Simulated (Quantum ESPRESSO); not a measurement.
# MgTe (P6_3mc): phonons against volume

Which modes of MgTe drive its thermal expansion?

Method: DFT PBE, scalar-relativistic, plane waves, SSSP efficiency pseudopotentials, in Quantum ESPRESSO 7.5.

### Step 1. Starting point

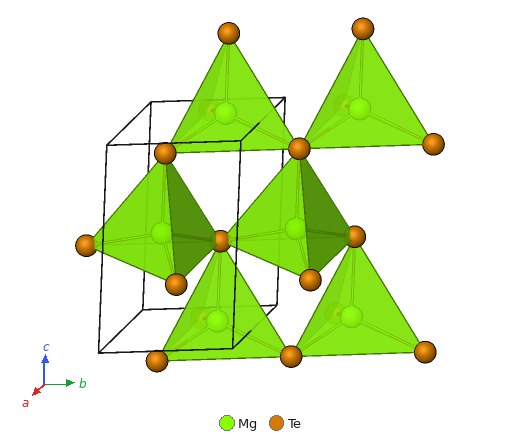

The cell as given, from a free direction (magnesium green, tellurium orange). 1×2×1 cells are drawn. Some periodic images of atoms are drawn too.

Structure file:

```cif
data_structure
_symmetry_space_group_name_H-M 'P 1'
_symmetry_Int_Tables_number 1
_cell_length_a 4.5200
_cell_length_b 4.5200
_cell_length_c 7.3300
_cell_angle_alpha 90.000
_cell_angle_beta 90.000
_cell_angle_gamma 120.000
_cell_volume 129.69
loop_
_atom_site_label
_atom_site_type_symbol
_atom_site_fract_x
_atom_site_fract_y
_atom_site_fract_z
_atom_site_occupancy
Mg1 Mg 0.33333 0.66667 0.00000 1
Mg2 Mg 0.66667 0.33333 0.50000 1
Te3 Te 0.33333 0.66667 0.38500 1
Te4 Te 0.66667 0.33333 0.88500 1
```

### Step 2. A first coarse run

Before spending time, one coarse run tells the gap and the pressure of the starting cell.

probe.in reads:

```
&CONTROL
  calculation = 'scf'
  prefix      = 'x'
  outdir      = './tmp'
  pseudo_dir  = './pseudo'
  tprnfor     = .true.
  tstress     = .true.
  verbosity   = 'high'
/
&SYSTEM
  ibrav       = 0
  nat         = 4
  ntyp        = 2
  ecutwfc     = 60.0
  ecutrho     = 480.0
  occupations = 'smearing'
  smearing    = 'gaussian'
  degauss     = 0.01
/
&ELECTRONS
  conv_thr         = 1.0d-07
  mixing_beta      = 0.7
  electron_maxstep = 100
/
ATOMIC_SPECIES
 Mg     24.3050  Mg.upf
 Te    127.6000  Te.upf
CELL_PARAMETERS angstrom
     4.520000000    0.000000000    0.000000000
    -2.260000000    3.914434825    0.000000000
     0.000000000    0.000000000    7.330000000
ATOMIC_POSITIONS crystal
 Mg     0.333333333   0.666666667   0.000000000
 Mg     0.666666667   0.333333333   0.500000000
 Te     0.333333333   0.666666667   0.385000000
 Te     0.666666667   0.333333333   0.885000000
K_POINTS automatic
 6 6 4 0 0 0
```

Command:

```console
$ OMP_NUM_THREADS=1 mpirun -n 8 pw.x -nk 8 -in probe.in > probe.out
```

The program printed:

```text
Program PWSCF v.7.5

     This program is part of the open-source Quantum ESPRESSO suite
     for quantum simulation of materials; please cite
         "P. Giannozzi et al., J. Phys.:Condens. Matter 21 395502 (2009);
         "P. Giannozzi et al., J. Phys.:Condens. Matter 29 465901 (2017);
         "P. Giannozzi et al., J. Chem. Phys. 152 154105 (2020);
     in publications or presentations arising from this work. More details at

     file Mg.upf: wavefunction(s)  3S renormalized
     Message from routine setup:
     using ibrav=0 with symmetry is DISCOURAGED, use correct ibrav instead

     G-vector sticks info
     --------------------
     sticks:   dense  smooth     PW     G-vecs:    dense   smooth      PW
     Sum        2407    1201    349               155503    54909    8413

     Using Slab Decomposition

     bravais-lattice index     =            0
     lattice parameter (alat)  =       8.5416  a.u.
     unit-cell volume          =     875.2015 (a.u.)^3
     number of atoms/cell      =            4
     number of atomic types    =            2
     number of electrons       =        16.00
     number of Kohn-Sham states=           12
     kinetic-energy cutoff     =      60.0000  Ry
     charge density cutoff     =     480.0000  Ry
     scf convergence threshold =      1.0E-07
     mixing beta               =       0.7000
     number of iterations used =            8  plain     mixing
     Exchange-correlation= SLA  PW   PBE  PBE
                           (   1   4   3   4   0   0   0)

     celldm(1)=   8.541562  celldm(2)=   0.000000  celldm(3)=   0.000000
     celldm(4)=   0.000000  celldm(5)=   0.000000  celldm(6)=   0.000000

     crystal axes: (cart. coord. in units of alat)
               a(1) = (   1.000000   0.000000   0.000000 )
               a(2) = (  -0.500000   0.866025   0.000000 )
               a(3) = (   0.000000   0.000000   1.621681 )

     reciprocal axes: (cart. coord. in units 2 pi/alat)
               b(1) = (  1.000000  0.577350 -0.000000 )
               b(2) = (  0.000000  1.154701  0.000000 )
               b(3) = (  0.000000 -0.000000  0.616644 )

     PseudoPot. # 1 for Mg read from file:
     ./pseudo/Mg.upf
     Pseudo is Projector augmented-wave + core cor, Zval =  2.0
     Shape of augmentation charge: PSQ
     Using radial grid of 1129 points,  4 beta functions with:
                l(1) =   0
                l(2) =   0
                l(3) =   1
                l(4) =   1
     Q(r) pseudized with 0 coefficients

     PseudoPot. # 2 for Te read from file:
     ./pseudo/Te.upf
     Pseudo is Ultrasoft + core correction, Zval =  6.0
     Using radial grid of  891 points,  5 beta functions with:
                l(1) =   0
                l(2) =   0
                l(3) =   1
                l(4) =   1
                l(5) =   2
     Q(r) pseudized with  6 coefficients,  rinner =    1.800   1.800   1.800
                                                       1.800   1.800

     atomic species   valence    mass     pseudopotential
     Mg                2.00    24.30500     Mg( 1.00)
     Te                6.00   127.60000     Te( 1.00)

     12 Sym. Ops. (no inversion) found ( 6 have fractional translation)

                                    s                        frac. trans.

      isym =  1     identity

 cryst.   s( 1) = (     1          0          0      )
                  (     0          1          0      )
                  (     0          0          1      )

 cart.    s( 1) = (  1.0000000  0.0000000  0.0000000 )
                  (  0.0000000  1.0000000  0.0000000 )
                  (  0.0000000  0.0000000  1.0000000 )

      isym =  2     180 deg rotation - cart. axis [0,0,1]

 cryst.   s( 2) = (    -1          0          0      )    f =(  0.0000000 )
                  (     0         -1          0      )       (  0.0000000 )
                  (     0          0          1      )       (  0.5000000 )

 cart.    s( 2) = ( -1.0000000  0.0000000  0.0000000 )    f =( -0.0000000 )
                  (  0.0000000 -1.0000000  0.0000000 )       (  0.0000000 )
                  (  0.0000000  0.0000000  1.0000000 )       (  0.8108407 )

      isym =  3      60 deg rotation - cryst. axis [0,0,1]

 cryst.   s( 3) = (     1          1          0      )    f =(  0.0000000 )
                  (    -1          0          0      )       (  0.0000000 )
                  (     0          0          1      )       (  0.5000000 )

 cart.    s( 3) = (  0.5000000 -0.8660254  0.0000000 )    f =(  0.0000000 )
                  (  0.8660254  0.5000000  0.0000000 )       (  0.0000000 )
                  (  0.0000000  0.0000000  1.0000000 )       (  0.8108407 )

      isym =  4      60 deg rotation - cryst. axis [0,0,-1]

 cryst.   s( 4) = (     0         -1          0      )    f =(  0.0000000 )
                  (     1          1          0      )       ( -0.0000000 )
                  (     0          0          1      )       (  0.5000000 )

 cart.    s( 4) = (  0.5000000  0.8660254  0.0000000 )    f =(  0.0000000 )
                  ( -0.8660254  0.5000000  0.0000000 )       ( -0.0000000 )
                  (  0.0000000  0.0000000  1.0000000 )       (  0.8108407 )

      isym =  5     120 deg rotation - cryst. axis [0,0,1]

 cryst.   s( 5) = (     0          1          0      )
                  (    -1         -1          0      )
                  (     0          0          1      )

 cart.    s( 5) = ( -0.5000000 -0.8660254  0.0000000 )
                  (  0.8660254 -0.5000000  0.0000000 )
                  (  0.0000000  0.0000000  1.0000000 )

      isym =  6     120 deg rotation - cryst. axis [0,0,-1]

 cryst.   s( 6) = (    -1         -1          0      )
                  (     1          0          0      )
                  (     0          0          1      )

 cart.    s( 6) = ( -0.5000000  0.8660254  0.0000000 )
                  ( -0.8660254 -0.5000000  0.0000000 )
                  (  0.0000000  0.0000000  1.0000000 )

      isym =  7     inv. 180 deg rotation - cart. axis [0,1,0]

 cryst.   s( 7) = (     1          0          0      )    f =(  0.0000000 )
                  (    -1         -1          0      )       (  0.0000000 )
                  (     0          0          1      )       (  0.5000000 )

 cart.    s( 7) = (  1.0000000  0.0000000  0.0000000 )    f =(  0.0000000 )
                  (  0.0000000 -1.0000000  0.0000000 )       (  0.0000000 )
                  (  0.0000000  0.0000000  1.0000000 )       (  0.8108407 )

      isym =  8     inv. 180 deg rotation - cart. axis [1,0,0]

 cryst.   s( 8) = (    -1          0          0      )
[...]
occupation numbers
[...]
k = 0.0000-0.5774-0.3083 (  6860 PWs)   bands (ev):

[...]
occupation numbers
[...]
k = 0.1667 0.2887 0.0000 (  6869 PWs)   bands (ev):

[...]
occupation numbers
[...]
k = 0.1667 0.2887 0.1542 (  6889 PWs)   bands (ev):

[...]
occupation numbers
[...]
k = 0.1667 0.2887-0.3083 (  6874 PWs)   bands (ev):

[...]
occupation numbers
[...]
k = 0.1667 0.4811 0.0000 (  6867 PWs)   bands (ev):

[...]
occupation numbers
[...]
k = 0.1667 0.4811 0.1542 (  6859 PWs)   bands (ev):

[...]
occupation numbers
[...]
k = 0.1667 0.4811-0.3083 (  6848 PWs)   bands (ev):

    -7.0284  -7.0284  -0.5473  -0.5473   1.0385   1.0385   1.8701   1.8701
     6.3546   6.3546   7.4485   7.4485

     occupation numbers
     1.0000   1.0000   1.0000   1.0000   1.0000   1.0000   1.0000   1.0000
     0.0000   0.0000   0.0000   0.0000

          k = 0.3333 0.5774 0.0000 (  6852 PWs)   bands (ev):

    -6.9691  -6.9691  -0.1075  -0.1075   0.0741   1.0953   1.1588   1.1588
     6.0961   8.4505   8.4505   8.7113

     occupation numbers
     1.0000   1.0000   1.0000   1.0000   1.0000   1.0000   1.0000   1.0000
     0.0000   0.0000   0.0000   0.0000

          k = 0.3333 0.5774 0.1542 (  6849 PWs)   bands (ev):

    -6.9662  -6.9662  -0.3407  -0.3407   0.1899   0.8974   1.5856   1.5856
     6.5919   7.2408   7.2409   8.6329

     occupation numbers
     1.0000   1.0000   1.0000   1.0000   1.0000   1.0000   1.0000   1.0000
     0.0000   0.0000   0.0000   0.0000

          k = 0.3333 0.5774-0.3083 (  6912 PWs)   bands (ev):

    -6.9634  -6.9634  -0.5058  -0.5058   0.5057   0.5057   1.9826   1.9826
     6.4990   6.4990   7.7784   7.7785

     occupation numbers
     1.0000   1.0000   1.0000   1.0000   1.0000   1.0000   1.0000   1.0000
     0.0000   0.0000   0.0000   0.0000

     the Fermi energy is     4.0668 ev

!    total energy              =    -120.48689808 Ry
     estimated scf accuracy    <       0.00000005 Ry
     smearing contrib. (-TS)   =      -0.00000000 Ry
     internal energy E=F+TS    =    -120.48689808 Ry

     The total energy is F=E-TS. E is the sum of the following terms:
     one-electron contribution =       3.55323349 Ry
     hartree contribution      =       4.39627085 Ry
     xc contribution           =     -32.26554810 Ry
     ewald contribution        =     -33.59033927 Ry
     one-center paw contrib.   =     -62.58051504 Ry
      -> PAW hartree energy AE =       0.75725674 Ry
      -> PAW hartree energy PS =      -0.75551698 Ry
      -> PAW xc energy AE      =     -32.58648016 Ry
      -> PAW xc energy PS      =       1.29448289 Ry
      -> total E_H with PAW    =       4.39801060 Ry
      -> total E_XC with PAW   =     -63.55754537 Ry

     convergence has been achieved in   6 iterations

     Forces acting on atoms (cartesian axes, Ry/au):

     atom    1 type  1   force =     0.00000000    0.00000000    0.00920548
     atom    2 type  1   force =     0.00000000    0.00000000    0.00920548
     atom    3 type  2   force =     0.00000000    0.00000000   -0.00920548
     atom    4 type  2   force =     0.00000000    0.00000000   -0.00920548
     The non-local contrib.  to forces
     atom    1 type  1   force =     0.00000000    0.00000000    0.01235123
     atom    2 type  1   force =     0.00000000   -0.00000000    0.01235123
     atom    3 type  2   force =     0.00000000    0.00000000    0.00965116
     atom    4 type  2   force =     0.00000000    0.00000000    0.00965116
     The ionic contribution  to forces
     atom    1 type  1   force =     0.00000000   -0.00000000    0.03081038
     atom    2 type  1   force =    -0.00000000    0.00000000    0.03081038
     atom    3 type  2   force =     0.00000000   -0.00000000   -0.03081038
     atom    4 type  2   force =    -0.00000000    0.00000000   -0.03081038
     The local contribution  to forces
     atom    1 type  1   force =    -0.00000000    0.00000000   -0.03255365
     atom    2 type  1   force =     0.00000000   -0.00000000   -0.03255366
     atom    3 type  2   force =     0.00000001   -0.00000001    0.01131678
     atom    4 type  2   force =    -0.00000003    0.00000002    0.01131678
     The core correction contribution to forces
[...]
The Hubbard contrib.    to forces
     atom    1 type  1   force =     0.00000000    0.00000000    0.00000000
     atom    2 type  1   force =     0.00000000    0.00000000    0.00000000
     atom    3 type  2   force =     0.00000000    0.00000000    0.00000000
     atom    4 type  2   force =     0.00000000    0.00000000    0.00000000
     The SCF correction term to forces
     atom    1 type  1   force =     0.00000000   -0.00000000   -0.00000007
     atom    2 type  1   force =     0.00000000   -0.00000000   -0.00000007
     atom    3 type  2   force =     0.00000000   -0.00000000   -0.00004251
     atom    4 type  2   force =    -0.00000000    0.00000000   -0.00004251

     Total force =     0.018411     Total SCF correction =     0.000060

     Computing stress (Cartesian axis) and pressure

          total   stress  (Ry/bohr**3)                   (kbar)     P=       23.49
   0.00019090   0.00000000   0.00000000           28.08        0.00        0.00
   0.00000000   0.00019090   0.00000000            0.00       28.08        0.00
   0.00000000   0.00000000   0.00009734            0.00        0.00       14.32

     kinetic stress (kbar)   1231.65     -0.00      0.00
                               -0.00   1231.65      0.00
                                0.00      0.00   1246.51

     local   stress (kbar)   3839.11     -0.00      0.00
                               -0.00   3839.11     -0.00
                                0.00     -0.00   3827.91

     nonloc. stress (kbar)  -2605.79      0.00      0.00
                                0.00  -2605.79      0.00
                                0.00      0.00  -2608.55

     hartree stress (kbar)    238.61     -0.00     -0.00
                               -0.00    238.61      0.00
                               -0.00      0.00    261.71

     exc-cor stress (kbar)   3131.59      0.00      0.00
                                0.00   3131.59     -0.00
                                0.00     -0.00   3130.93

     corecor stress (kbar)  -3938.42     -0.00     -0.00
                               -0.00  -3938.42      0.00
                               -0.00      0.00  -3935.63

     ewald   stress (kbar)  -1868.67      0.00     -0.00
                                0.00  -1868.67      0.00
                               -0.00      0.00  -1908.57

     hubbard stress (kbar)      0.00      0.00      0.00
                                0.00      0.00      0.00
                                0.00      0.00      0.00

     DFT-D   stress (kbar)      0.00      0.00      0.00
[...]
XDM     stress (kbar)      0.00      0.00      0.00
[...]
dft-nl  stress (kbar)      0.00      0.00      0.00
                                0.00      0.00      0.00
                                0.00      0.00      0.00

     TS-vdW  stress (kbar)      0.00      0.00      0.00
                                0.00      0.00      0.00
                                0.00      0.00      0.00

     MDB     stress (kbar)      0.00      0.00      0.00
                                0.00      0.00      0.00
                                0.00      0.00      0.00

     3D-RISM stress (kbar)      0.00      0.00      0.00
                                0.00      0.00      0.00
                                0.00      0.00      0.00

     Writing all to output data dir ./tmp/x.save/ :
     XML data file, charge density, pseudopotentials, collected wavefunctions

   JOB DONE.
```

Elapsed: 6.3 s, on 8 MPI ranks of Arm Neoverse V2, shared host; 50 s of CPU time.

This step gave:

```yaml
volume_per_atom: 32.42 Å³
pressure: 2.349 GPa
gap_on_the_k_mesh: 2.558 eV
```

Force by atom:

| atom | x (eV/Å) | y (eV/Å) | z (eV/Å) | size |
| --- | --- | --- | --- | --- |
| Mg1 | 0.000 | 0.000 | 0.237 | 0.237 |
| Mg2 | 0.000 | 0.000 | 0.237 | 0.237 |
| Te3 | 0.000 | 0.000 | -0.237 | 0.237 |
| Te4 | 0.000 | 0.000 | -0.237 | 0.237 |

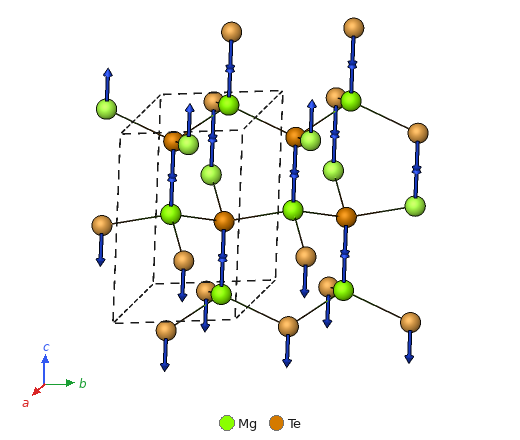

Force as arrows, the longest 0.237 eV/Å. 1×2×1 cells are drawn. Some periodic images of atoms are drawn too.

The start is under 2.3 GPa at this level and looks like an insulator or semiconductor on this mesh.

[end of part 1 of 9]

[Logs are printed without paths, hosts, clocks, repeated set-up lines and the standing remarks that a program may print on its own settings, such as how far it seeks lower states.]

[Hosts, paths, dates, database ids (printed as entryN), source tags and the programs' standing remarks are cut or masked in the printed files.]

[A step with changed settings may run another functional than the one named; its input shows which.]

[Of the runs on displaced cells, only some may be shown.]
